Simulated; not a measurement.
PtTeSe: single-point calculation

PtTeSe (3 atoms in the cell), computed with DFT, PBE, plane waves, PAW, spin-orbit coupling, Ueff = 5 eV on Pt d.

The structure derives from a Materials Project entry. Figures and captions count atoms from 1; the log counts them from 0 in places.

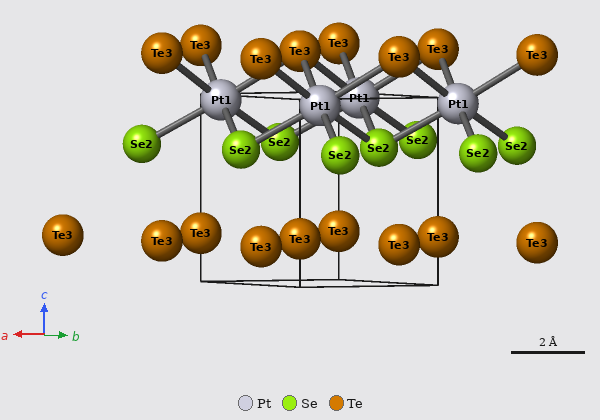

Fig. 1: The structure as given in the input (ball-and-stick view of the cell of the calculation, repeated 2 × 2 × 1, seen at an oblique angle; bonded neighbours outside the cell are drawn too; atoms are numbered from 1 in the order of the input). Near neighbours in the crystal (not all of them lie inside the picture): Pt has 3 Se at 2.61 Å and 3 Te at 2.67 Å; Se has 3 Pt at 2.61 Å; Te has 3 Pt at 2.67 Å.

### Key numbers

```json
{"quantity": "outcome", "value": "converged"}
{"quantity": "space group (tolerance 0.01 Å)", "value": "P3m1 (156)"}
{"quantity": "electrons treated", "value": "50"}
{"quantity": "free energy", "value": "−25011.0457 eV"}
{"quantity": "Fermi energy", "value": "12.829 eV"}
{"quantity": "net moment of the cell", "value": "0.00 μB"}
{"quantity": "integrated absolute moment", "value": "0.00 μB"}
{"quantity": "pressure", "value": "0.88 GPa"}
{"quantity": "largest force (length of the vector)", "value": "0.184 eV/Å"}
{"quantity": "hardware", "value": "4 threads of Arm Neoverse V1, 24 GiB of memory available, shared host"}
{"quantity": "wall time", "value": "28 s (CPU time 1.8 min)"}
{"quantity": "peak memory", "value": "1.1 GiB"}
```

Settings chosen away from the usual ones: scf.eigensolver.kind = "davidson", hamiltonian.hubbard = {"sites": [{"species": "Pt", "l": "d", "u_eff": 5.0}], "double_counting": "amf"}.

### Input file
```yaml
crystal:
  lattice:
    - [3.952442164258, -2.886755066513e-11, 0.0]
    - [-1.976221082104, 3.422915321251, 0.0]
    - [0.0, 0.0, 5.2220602847]
  atoms:
    - { symbol: Pt, position: [0.3333333333333, 0.6666666666667, 0.9916796583] }
    - { symbol: Se, position: [0.6666666666667, 0.3333333333333, 0.7505116994] }
    - { symbol: Te, position: [0.0, 0.0, 0.2578076424] }
basis:
  ecutwfc: 420
  ecutrho_ratio: 4
kpoints:
  mp_grid: { grid: [8, 8, 6] }
hamiltonian:
  xc: pbe
  hubbard: { sites: [{ species: Pt, l: d, u_eff: 5.0 }], double_counting: amf }
scf:
  occupations: { method: gaussian, width: 0.05 }
  eigensolver: { kind: davidson }
output:
  forces: true
  stress: true
magnetization:
  noncollinear: true
  spin_orbit: true
```

Command:
```bash
dft run input.yaml --threads 4 --pin off --max-ram 9216MiB --backend cpu --events-out ev --progress --plain --runs-dir out
```

### What the program printed
```
Pt: projections on atomic orbitals take those of the free atom [Kr 4d10 4f14] 5s2 5p6 5d9 6s1, of charge +0.00 (hamiltonian.pseudopotentials.projection_atoms); the dataset's partial waves leave at most 4.2e-6 of an orbital's norm unspanned inside its sphere
Se: projections on atomic orbitals take those of the free atom [Ar] 3d10 4s2 4p4, of charge +0.00 (hamiltonian.pseudopotentials.projection_atoms); the dataset's partial waves leave at most 1.8e-9 of an orbital's norm unspanned inside its sphere
Te: projections on atomic orbitals take those of the free atom [Kr] 4d10 5s2 5p4, of charge +0.00 (hamiltonian.pseudopotentials.projection_atoms); the dataset's partial waves leave at most 2.3e-7 of an orbital's norm unspanned inside its sphere
Engine: dft, aarch64-unknown-linux-gnu
Pseudopotentials: kind: paw_fr
Pseudopotential: Pt, paw_fr, valence charge 18, recommended cutoff 420 eV (normal), Pt.paw#standard-fr
Pseudopotential: Se, paw_fr, valence charge 16, recommended cutoff 420 eV (normal), Se.paw#standard-fr
Pseudopotential: Te, paw_fr, valence charge 16, recommended cutoff 420 eV (normal), Te.paw#standard-fr
Functional definition: PBE
  parameter kappa = 0.804
  parameter beta = 0.06672455060314922
  exchange = pbe_x(kappa = kappa, mu = beta*pi^2/3)
  correlation = pbe_c(beta = beta)
davidson cushion auto → off  (block headroom 10 ≥ Hubbard manifold empty extent 1; pin scf.eigensolver.cushion to override)
non-collinear run that drives no moment, with spin-orbit: no starting moment large enough to seed its density (crystal.atoms[].spin), no starting occupations that ask for one, no magnetisation constraint and no magnetic field, so the semilocal B_xc is pinned to zero
Crystal: 3 atoms, lattice volume = 70.649 Å³
Basis set: ecut = 420 eV, 1385 PW (Γ), exchange–correlation on 54×54×72 points (8 copies of the dense FFT grid, shifted against one another)
Bands: 60, of which v1, the nominal top of the filled ones, is band 50 counted from 1 (49 counted from 0)
Symmetry: 6 space group operations + 6 with time reversal
Magnetic group: BNS 156.50 (UNI 1280), of the structure as read, at distance tolerance 4.1e-5 Å
k-points: 50 of 384 (time reversal used)
Projection manifold: j_resolved (fully-relativistic pseudo-atomic orbitals)
Non-local potential: Pt, projectors of the file, l = 0: 3, l = 1: 4, l = 2: 4, l = 3: 2
Non-local potential: Se, projectors of the file, l = 0: 2, l = 1: 4, l = 2: 6, l = 3: 2
Non-local potential: Te, projectors of the file, l = 0: 2, l = 1: 4, l = 2: 4, l = 3: 4
PAW form: soft (Blöchl's): semilocal exchange-correlation on the pseudo side does not see the compensation charge
PAW one-centre angular grid: Pt, 590 points (default); XC on 64 Gauss nodes
PAW one-centre angular grid: Se, 590 points (default); XC on 96 Gauss nodes
PAW one-centre angular grid: Te, 590 points (default); XC on 64 Gauss nodes
Initial density: superposition of atomic densities (chi_scale 0.1, normalization cell, long waves kept (reshape's long-wave potential 0.03 eV rms))
Initial wavefunctions: pseudopotential atomic-orbital guess
Functional: x = pbe(κ = 0.804, μ = 0.2195149727645171), c = pbe(β = 0.06672455060314922)
iter 1 solved again at ethr=7.68e-3 eV; its pass at ethr=1.00e-1 eV (dr2=3.84e0 eV) is discarded
SCF iter   1: F=—  HF=-25011.450202 eV  |F-HF|=—  |Δ(HF+E_count)|=         —  Δρ=6.43e-2  dr2=3.85e0  dr2_m=0.00e0 (ungated)  ethr=7.68e-3  |M|=0.00e0 ∫|m|=0.00e0 μB  |m|>n=0.0e0 m-floor=0.0e0 τ_xc=0.0e0  β_m=0.30  ⟨swp⟩=2.9  Hψ=16054  notcnv=0
preconditioner: auto → Resta (q_TF=auto, 2.576 Å⁻¹)  ε∞=6.2  [insulator: Δε(μ)=0.078 eV  Ē_g=9.096 eV  σ=0.050 eV  W_gap=0.68  n_scr=22 (ndim 8)  ℏωp=20.7 eV  f_vac=0.013  D(μ)=0.36/eV (n_scr^D=0)  ε∞_Penn≈6.2]
spin=Noncollinear: Resta preconditioning applied to the charge; magnetization (m_x, m_y, m_z) channels mix plain (no charge-response kernel on spin).
SCF iter   2: F=—  HF=-25011.068944 eV  |F-HF|=—  |Δ(HF+E_count)|=   3.81e-1  Δρ=3.81e-2  dr2=1.12e0  dr2_m=0.00e0 (ungated)  ethr=7.68e-3  |M|=0.00e0 ∫|m|=0.00e0 μB  |m|>n=0.0e0 m-floor=0.0e0 τ_xc=0.0e0  β_m=0.47  ⟨swp⟩=2.2  Hψ=6016  notcnv=0  defer=3
preconditioner: auto → Kerker (q_TF=auto, 2.576 Å⁻¹)  [metal: Δε(μ)=0.023 eV  Ē_g=9.231 eV  σ=0.050 eV  W_gap=0.25  n_scr=22 (ndim 8)  ℏωp=20.7 eV  f_vac=0.016  D(μ)=0.99/eV (n_scr^D=2)]
spin=Noncollinear: Kerker preconditioning applied to the charge; magnetization (m_x, m_y, m_z) channels mix plain (no charge-response kernel on spin).
iter 3 solved again at ethr=1.54e-4 eV; its pass at ethr=2.24e-3 eV (dr2=7.69e-2 eV) is discarded
SCF iter   3: F=—  HF=-25011.033882 eV  |F-HF|=—  |Δ(HF+E_count)|=   3.51e-2  Δρ=1.32e-2  dr2=7.73e-2  dr2_m=0.00e0 (ungated)  ethr=1.54e-4  |M|=0.00e0 ∫|m|=0.00e0 μB  |m|>n=0.0e0 m-floor=0.0e0 τ_xc=0.0e0  β_m=0.68  ⟨swp⟩=3.1  Hψ=13648  notcnv=0  defer=7
SCF iter   4: F=—  HF=-25011.045666 eV  |F-HF|=—  |Δ(HF+E_count)|=   1.18e-2  Δρ=3.96e-3  dr2=1.01e-2  dr2_m=0.00e0 (ungated)  ethr=1.54e-4  |M|=0.00e0 ∫|m|=0.00e0 μB  |m|>n=0.0e0 m-floor=0.0e0 τ_xc=0.0e0  β_m=0.78  ⟨swp⟩=3.2  Hψ=6687  notcnv=0  defer=8
SCF iter   5: F=—  HF=-25011.045731 eV  |F-HF|=—  |Δ(HF+E_count)|=   6.47e-5  Δρ=1.06e-3  dr2=2.05e-3  dr2_m=0.00e0 (ungated)  ethr=2.02e-5  |M|=0.00e0 ∫|m|=0.00e0 μB  |m|>n=0.0e0 m-floor=0.0e0 τ_xc=0.0e0  β_m=0.75  ⟨swp⟩=3.8  Hψ=7703  notcnv=0  defer=20
SCF iter   6: F=—  HF=-25011.045606 eV  |F-HF|=—  |Δ(HF+E_count)|=   1.24e-4  Δρ=6.99e-4  dr2=8.30e-4  dr2_m=0.00e0 (ungated)  ethr=4.10e-6  |M|=0.00e0 ∫|m|=0.00e0 μB  |m|>n=0.0e0 m-floor=0.0e0 τ_xc=0.0e0  β_m=0.87  ⟨swp⟩=3.0  Hψ=6392  notcnv=0  defer=1
SCF iter   7: F=—  HF=-25011.045681 eV  |F-HF|=—  |Δ(HF+E_count)|=   7.50e-5  Δρ=2.90e-4  dr2=1.06e-4  dr2_m=0.00e0 (ungated)  ethr=1.66e-6  |M|=0.00e0 ∫|m|=0.00e0 μB  |m|>n=0.0e0 m-floor=0.0e0 τ_xc=0.0e0  β_m=0.88  ⟨swp⟩=3.0  Hψ=6349  notcnv=0
SCF iter   8: F=—  HF=-25011.045693 eV  |F-HF|=—  |Δ(HF+E_count)|=   1.15e-5  Δρ=1.19e-4  dr2=2.12e-5  dr2_m=0.00e0 (ungated)  ethr=2.12e-7  |M|=0.00e0 ∫|m|=0.00e0 μB  |m|>n=0.0e0 m-floor=0.0e0 τ_xc=0.0e0  β_m=0.94  ⟨swp⟩=3.0  Hψ=6717  notcnv=0
SCF iter   9: F=—  HF=-25011.045693 eV  |F-HF|=—  |Δ(HF+E_count)|=   1.22e-7  Δρ=2.94e-5  dr2=1.08e-6  dr2_m=0.00e0 (ungated)  ethr=4.24e-8  |M|=0.00e0 ∫|m|=0.00e0 μB  |m|>n=0.0e0 m-floor=0.0e0 τ_xc=0.0e0  β_m=0.97  ⟨swp⟩=3.0  Hψ=6440  notcnv=0
SCF iter  10: F=—  HF=-25011.045693 eV  |F-HF|=—  |Δ(HF+E_count)|=   5.95e-7  Δρ=1.39e-5  dr2=2.43e-7  dr2_m=0.00e0 (ungated)  ethr=2.17e-9  |M|=0.00e0 ∫|m|=0.00e0 μB  |m|>n=0.0e0 m-floor=0.0e0 τ_xc=0.0e0  β_m=0.98  ⟨swp⟩=3.8  Hψ=7261  notcnv=0
SCF iter  11: F=-25011.045693 eV  HF=-25011.045693 eV  |F-HF|=7.46e-9  |Δ(HF+E_count)|=   1.02e-7  Δρ=5.49e-6  dr2=2.88e-8  dr2_m=0.00e0 (ungated)  ethr=4.86e-10  |M|=0.00e0 ∫|m|=0.00e0 μB  |m|>n=0.0e0 m-floor=0.0e0 τ_xc=0.0e0  ⟨swp⟩=3.6  Hψ=6823  notcnv=0
SCF 1 converged in 11 iterations: F = -25011.045693 eV  dr2 = 2.88e-8
  Residual-converged pass: ⟨swp⟩=3.0  Hψ=5896  notcnv=0  max |occ|·‖R‖ = 6.6e-6 eV (tolerance 6.7e-6 eV)  dr2=2.94e-8  dr2_m=0.00e0 (ungated)  dr2_onsite=4.00e-9  max |Δocc| = 9.3e-10
  greatest PAW one-centre occupation: 1.000 electrons in one spin orbital (limit 2), on the Pt atom at site 0 (counted from 0), in its partial waves of l = 0
```

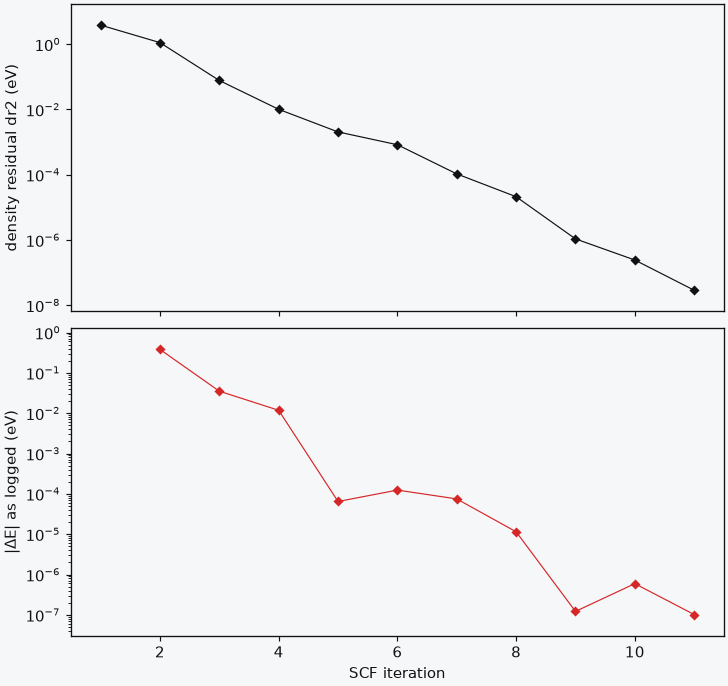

Fig. 2: Convergence of the self-consistent field: density residual dr2 and size of the energy change against the SCF iteration. The residual falls at every step.

```
SCF converged after 11 iterations
Magnetization: |M| = 0.0000 μB,  M = (+0.0000, +0.0000, +0.0000) μB
Absolute magnetization: 0.0000 μB (∫|m|)
  site 0: m = (+0.0000, +0.0000, +0.0000) μB, |m| = 0.0000 μB  (R = 1.08 Å)
  site 1: m = (+0.0000, +0.0000, +0.0000) μB, |m| = 0.0000 μB  (R = 1.08 Å)
  site 2: m = (+0.0000, +0.0000, +0.0000) μB, |m| = 0.0000 μB  (R = 1.10 Å)
Free energy (F): -25011.045693 eV
Harris-Foulkes:  -25011.045693 eV  (|F-HF|=7.46e-9)
Internal energy: -25011.044441 eV  (E = F + TS)
E sigma→0 (E₀):  -25011.045067 eV
Entropy (-TS):   -0.001253 eV (-0.418 meV/atom)
Fermi energy:    12.829165 eV
--- Per-component energies (eV) ---
  E_band       = -876.703230
  E_kinetic    = 935.022887
  E_local      = -5805.060015  (includes V_loc(G=0)·N_el)
  E_nonlocal   = -717.377799
  E_hartree    = 2831.663880
  E_xc         = -490.484382
  E_vxc        = -505.438490  (∫ρ·V_xc dr)
  E_hubbard    = -0.481397  (on-site DFT+U / exact-exchange correction)
  E_vhub       = -0.962772  (the Hubbard potential's part of the band-sum identity)
  E_paw        = -16057.915842  (= ΣΔE_a)
  E_vpaw       = -446.217401  (= ΣTr[D̂ρ^β])
  E_aug_tail   = -0.000616  (compensation charges beyond the density's cutoff)
  E_ewald      = -5706.411157
  E_smearing   = -0.001253  (= −TS)
  E_closure    = 0.000000  (closes the sum)
  Σ components = -25011.045693   (vs F -25011.045693, Δ=0.00e0)
DFT+U double counting: amf (around mean field; hamiltonian.hubbard.double_counting)
--- Hubbard shell moments (per corrected site; Tr N, ν in electrons; μ in μ_B) ---
  shell 0: Tr N=8.6984  μ_S=(-0.0000, +0.0000, +0.0000)  μ_L=(+0.0000, +0.0000, -0.0000)  μ=(-0.0000, +0.0000, +0.0000)  ν=0.1200 along (+0.000, +0.000, +1.000)
--- Forces (eV/Å), atoms counted from 1 ---
  atom   1  Pt     0.00000000    -0.00000000    -0.13241346
  atom   2  Se     0.00000000    -0.00000000    -0.05119934
  atom   3  Te    -0.00000000     0.00000000     0.18360491
  max |Σ_I F_I| component: 7.89e-6 eV/Å
--- Stress (GPa, compression-positive) ---
        0.495330       0.000000      -0.000000
        0.000000       0.495330       0.000000
       -0.000000       0.000000       1.662596
  P = ⅓ Tr σ = 0.8844 GPa (8.844 kbar)
Occupation matrices written to [file]
```

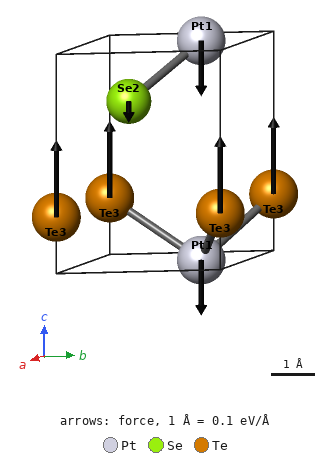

Fig. 3: Forces on the atoms as black arrows (ball-and-stick view of the cell of the calculation, seen slightly off an axis; atoms are numbered from 1 in the order of the input). The largest act on Te3 (0.18 eV/Å); Pt1 (0.13 eV/Å). The geometry is not a stationary point of this energy.
